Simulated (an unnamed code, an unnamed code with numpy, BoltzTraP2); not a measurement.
# Band extrema and thermoelectric coefficients of SnO2 (Cassiterite), part 4 of 4

Aim: where do the bands of SnO2 (Cassiterite) have their extrema, how heavy are electrons and holes, and what Seebeck coefficient follows?

unnamed code; DFT LDA, scalar-relativistic, plane waves, PAW.

So far, gap on the ground-state mesh (eV): step 2 (a first look on a coarse mesh) 1.13; step 3 (relaxing the atoms, k-mesh 6×6×8, smearing width 0.02 eV) 1.11; step 5 (k-mesh 6×6×8, smearing width 0.01 eV, other band count) 1.11.

**7. BoltzTraP2**

A public code on the same bands checks the own sums.

This step: DFT LDA, scalar-relativistic, plane waves, PAW; rigid bands, constant relaxation time (BoltzTraP2 26.3.1).

Started as:

```console
$ btp2 -vv -n 4 interpolate -m 3 -e -0.1 -E 0.1 boltztrap.boltztrap
$ btp2 -vv -n 4 integrate interpolation.bt2 200:900:200
```

Numbers of over 12 decimals in the logs are rounded to 6 here.

What it wrote:

```text
[... loader messages cut ...]
INFO    │ successfully loaded a VASP calculation
INFO    │ Fermi energy: 0.357186
INFO    │ Number of independent second-order linear response tensors: 2
INFO    │ Nvalence (before BANDANA) = 52.0
INFO    │ BANDANA output
INFO    │ 19 0.177575 0.260667 True
INFO    │ 20 0.218228 0.279663 True
INFO    │ 21 0.227802 0.291156 True
INFO    │ 22 0.242545 0.304143 True
INFO    │ 23 0.274029 0.308553 True
INFO    │ 24 0.288861 0.312882 True
INFO    │ 25 0.289839 0.336750 True
INFO    │ 26 0.377622 0.566844 True
INFO    │ Nvalence (after BANDANA chops off low and high lying bands) = 14.0
INFO    │ there are 189 irreducible k points in the input
INFO    │ 567 irreducible k points have been requested
INFO    │ 16 unique rotations
INFO    │ 9072 total k points in the sphere
INFO    │ 732 irreducible k points have been generated
INFO    │ the interpolation took 0.0702 s
INFO    │ about to save the results to <dir>
INFO    │ saving the results took 0.0274 s
INFO    │ successfully loaded a BT2 calculation
INFO    │ Fermi energy: 0.357186
INFO    │ sucessfully loaded interpolation.bt2
INFO    │ rebuilding the bands took 0.0882 s
INFO    │ computing the DOS took 0.0586 s
INFO    │ smoothing the DOS took 0.000791 s
INFO    │ Temperatures: [200. 400. 600. 800.]
INFO    │ Fermi level from DFT: 0.357186
INFO    │ Refined Fermi level: 0.357167
INFO    │ Intrinsic chemical potential for each T: [0.35716728 0.35716728 0.35716728 0.35716728]
INFO    │ Chemical potentials: [0.20132169 0.20163813 0.20195456 ... 0.54275802 0.54307445 0.54339089]
INFO    │ computing the FD moments took 0.462 s
INFO    │ trace output file: interpolation.trace
INFO    │ conductivity/seebeck output file: interpolation.condtens
INFO    │ Hall coefficient output file: interpolation.halltens
INFO    │ JSON output file: interpolation.btj
```

Run time: 4.7 s. Hardware: 4 threads of Arm Neoverse V2, shared host; peak memory 0.5 GiB; 4.5 s of CPU time.

Resolved: 1.6 or more steps of the interpolation mesh to the thermal or Fermi wavevector, and some 400 points in the thermal shell; interpolated between the rows of .condtens and .halltens to the stated doping; y agrees with x. Transport, by row, the first 40 of 48 rows:

```csv
T (K),"doping (cm^-3, + holes)",mu - E_VBM (eV),S x (uV/K),S z (uV/K),sigma/tau x (1/(Ω m s)),sigma/tau z (1/(Ω m s)),kappa_e/tau x (W/(m K s)),kappa_e/tau z (W/(m K s)),"R_H xyz, B along z (cm³/C)",resolved by the mesh
200,-1.00e21,2.337,-0.3,11.9,8.60e19,8.42e19,2.97e14,3.26e14,-0.00481,no
200,-3.00e20,1.772,-29.9,18.1,2.89e19,4.25e19,9.92e13,1.59e14,-0.0182,no
200,-1.00e20,1.454,15,6,1.23e19,2.00e19,3.33e13,5.52e13,-0.053,no
200,-3.00e19,1.274,-23.9,4.2,2.85e18,4.29e18,1.71e13,1.74e13,-0.266,no
200,-1.00e19,1.196,-88.6,-90.7,1.28e18,1.63e18,7.52e12,8.12e12,-0.631,no
200,-1.00e18,1.11,-330.9,-424.9,8.91e16,4.72e16,1.43e11,8.97e10,-9.6,no
200,1.00e18,0.0543,473.6,488.3,2.09e16,1.45e16,8.50e10,5.61e10,6.49,no
200,1.00e19,0.0121,281.3,293.5,2.04e17,1.45e17,8.61e11,5.71e11,0.657,no
200,3.00e19,-0.0123,200.2,206.2,5.97e17,4.41e17,2.56e12,1.75e12,0.221,no
200,1.00e20,-0.0499,120.9,119.7,1.99e18,1.50e18,8.49e12,6.08e12,0.0637,no
200,3.00e20,-0.1058,65.4,70.2,5.70e18,4.08e18,2.54e13,1.90e13,0.0204,no
200,1.00e21,-0.2142,38.2,28,1.52e19,1.24e19,7.60e13,5.46e13,0.00649,no
400,-1.00e21,2.339,4.6,-3.6,7.25e19,7.59e19,5.93e14,7.19e14,-0.00576,no
400,-3.00e20,1.768,-34.1,-17.4,2.49e19,3.71e19,2.34e14,2.82e14,-0.0213,no
400,-1.00e20,1.457,-8.6,-13.1,9.96e18,1.51e19,9.56e13,9.00e13,-0.0656,no
400,-3.00e19,1.274,-75.3,-51.6,3.22e18,3.87e18,3.41e13,3.98e13,-0.232,no
400,-1.00e19,1.182,-132.9,-147.4,1.33e18,1.58e18,1.01e13,9.30e12,-0.597,no
400,-1.00e18,1.072,-332.5,-376,1.29e17,1.20e17,7.59e11,5.92e11,-6.4,no
400,1.00e18,0.1457,579.6,582.4,1.94e16,1.42e16,1.47e11,1.08e11,6.42,yes
400,1.00e19,0.0648,382.9,385.2,1.93e17,1.42e17,1.47e12,1.09e12,0.642,yes
400,3.00e19,0.0236,291.6,293,5.76e17,4.26e17,4.39e12,3.29e12,0.213,yes
400,1.00e20,-0.029,197.4,197.7,1.89e18,1.40e18,1.46e13,1.12e13,0.0633,yes
400,3.00e20,-0.094,122.3,125.3,5.38e18,3.98e18,4.35e13,3.45e13,0.0208,no
400,1.00e21,-0.2074,63.6,73.2,1.51e19,1.19e19,1.35e14,1.13e14,0.00634,yes
600,-1.00e21,2.338,-5.1,-18.5,6.88e19,7.54e19,9.50e14,1.18e15,-0.0061,no
600,-3.00e20,1.764,-38.6,-31,2.48e19,3.42e19,3.83e14,4.09e14,-0.0216,no
600,-1.00e20,1.454,-51,-43.8,9.92e18,1.32e19,1.50e14,1.54e14,-0.0651,no
600,-3.00e19,1.264,-115.6,-111.3,3.36e18,3.90e18,4.56e13,5.79e13,-0.218,no
600,-1.00e19,1.161,-181.1,-187.2,1.24e18,1.45e18,1.46e13,1.55e13,-0.624,no
600,-1.00e18,1.018,-373.5,-394,1.27e17,1.35e17,1.31e12,1.24e12,-6.27,no
600,1.00e18,0.2538,637.6,643.5,1.80e16,1.35e16,1.94e11,1.61e11,6.42,yes
600,1.00e19,0.1336,439.9,445.9,1.80e17,1.35e17,1.95e12,1.62e12,0.641,yes
600,3.00e19,0.0744,346.8,352.9,5.37e17,4.03e17,5.83e12,4.88e12,0.214,yes
600,1.00e20,0.004,248.1,254.6,1.76e18,1.32e18,1.94e13,1.64e13,0.0639,yes
600,3.00e20,-0.0739,165.4,174.6,5.04e18,3.82e18,5.76e13,4.99e13,0.0212,yes
600,1.00e21,-0.1951,93,109.2,1.44e19,1.17e19,1.82e14,1.65e14,0.00642,yes
800,-1.00e21,2.336,-16.1,-26,6.76e19,7.65e19,1.28e15,1.58e15,-0.0062,no
800,-3.00e20,1.759,-46.8,-42.4,2.51e19,3.26e19,5.01e14,5.51e14,-0.0213,no
800,-1.00e20,1.448,-77.3,-71.4,9.98e18,1.24e19,1.86e14,2.11e14,-0.0639,no
800,-3.00e19,1.249,-144.3,-146.3,3.35e18,3.92e18,5.56e13,6.77e13,-0.214,no
```

Where its mesh resolves the carriers it lies within 2 µV/K of the own sums, in the mean over directions.

**8. Transport again, with the gap or the interpolation changed**

A gap that is too small overstates the minority carriers when hot, so the conduction bands are shifted up rigidly.

This step: DFT LDA, scalar-relativistic, plane waves, PAW (unnamed code with numpy post-processing).

Numbers from this step:

```yaml
gap_used: 3.56 eV
```

Mean of the diagonal. Table of Seebeck coefficient by n-type doping:

| n-type doping (cm^-3) | 300 K (μV/K) | 600 K (μV/K) | 900 K (μV/K) |
| --- | --- | --- | --- |
| 1.0e17 | -478 | -571 | -628 |
| 1.0e18 | -283 | -374 | -430 |
| 3.0e18 | -196 | -282 | -337 |
| 1.0e19 | - | -188 | -239 |
| 3.0e19 | - | -115 | -158 |
| 1.0e20 | -30.4 | -60.5 | -88.7 |
| 3.0e20 | -17.1 | -33.4 | -49.9 |
| 1.0e21 | -8.4 | - | - |

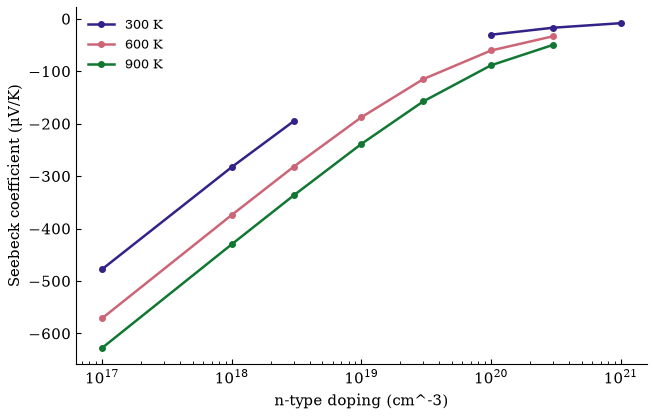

Seebeck coefficient against n-type doping.

Mean of the diagonal. The Seebeck coefficient by p-type doping:

```csv
p-type doping (cm^-3),300 K (μV/K),600 K (μV/K),900 K (μV/K)
1.0e17,737,837,901
1.0e18,539,638,703
3.0e18,445,544,608
1.0e19,342,441,505
3.0e19,252,348,411
1.0e20,161,249,310
3.0e20,95.7,168,224
1.0e21,51.2,98.9,144
```

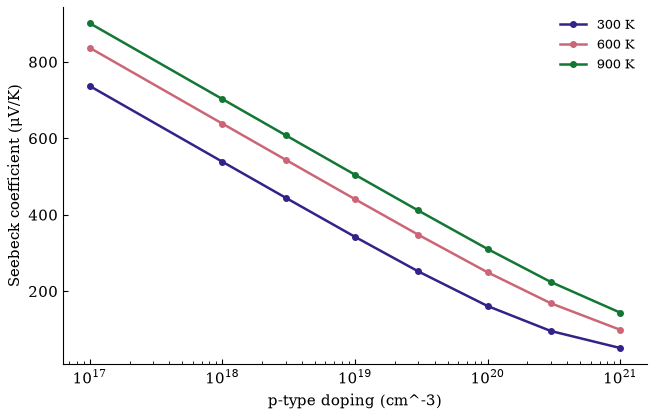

Seebeck coefficient against p-type doping.

Settings: bands on 10×10×16 points, 1241 star functions (5 a point), sums on 60×60×90; conduction bands shifted by 2.45 eV, to a gap of 3.56 eV (a typed value near the measured gaps).

For p-type 1e18 cm⁻³ at 900 K the Seebeck coefficient goes from 674 to 703 µV/K.

**9. Summary of results**

```json
{"gap": "1.112 eV, direct", "valence-band maximum": "Γ", "conduction-band minimum": "Γ", "electron masses (mₑ)": "0.179, 0.203, 0.203", "hole masses (mₑ)": "1.24, 1.24, 1.7", "Seebeck coefficient at 300 K, p-type 1e19 cm⁻³ (x, y, z)": "342, 342, 344 µV/K"}
```

In words: SnO2 (Cassiterite) has a direct gap of 1.11 eV at this level, from Γ to Γ, with conductivity masses of 0.19 mₑ (from the curvature) for electrons and 1.4 mₑ for holes. The conduction valley is nearly isotropic. At 1e20 cm⁻³ and 300 K the power factor over τ is larger for holes, by a factor of 4.5; equal relaxation times are assumed, which favours heavy bands. At low doping and high temperature, carriers excited across this gap cut the Seebeck coefficient and raise the Lorenz number. BoltzTraP2 and the finer own interpolation differ by 1 µV/K in the median over 6 shared points, 1 at most. Between 1e17 and 1e18 cm⁻³ the Seebeck coefficient of holes falls by 198 µV/K, the (k/e) ln 10 = 198 µV/K a decade of a non-degenerate gas. The Lorenz number goes from 1.85 there (1.86 for one parabolic band at constant τ) to 2.33 at 1e21 cm⁻³, near the degenerate limit of 2.44, in 1e-8 V²/K². Semilocal functionals usually give gaps that are too small, and light masses that are too light along with them. Spin–orbit coupling is left out, which can shift and split bands of the heavier elements. Heavy hole masses rest on level differences of a few meV, which the changing plane-wave count disturbs at this cutoff; they can be off by a quarter.

Comparison with the measured values:

```
                 quantity  measured              LDA
band gap (least gap) (eV)       3.6  1.11 (-2.49 eV)
```

Measured values from pmc:11656248 (2024).

**Verdict.** The band gap is off by -2.49 eV. Local and semilocal functionals usually give gaps below the measured ones. Spin-orbit coupling, left out here, can change the gap with such heavy elements. Zero-point and thermal motion shift the measured gap.

[Launcher and loader lines and one remark on files are left out of these logs.]

[Logs are printed without paths, hosts, clocks, repeated set-up lines and the standing remarks that a program may print on its own settings, such as how far it seeks lower states.]

[Hosts, paths, dates, database ids (printed as entryN), source tags and the programs' standing remarks are cut or masked in the printed files.]
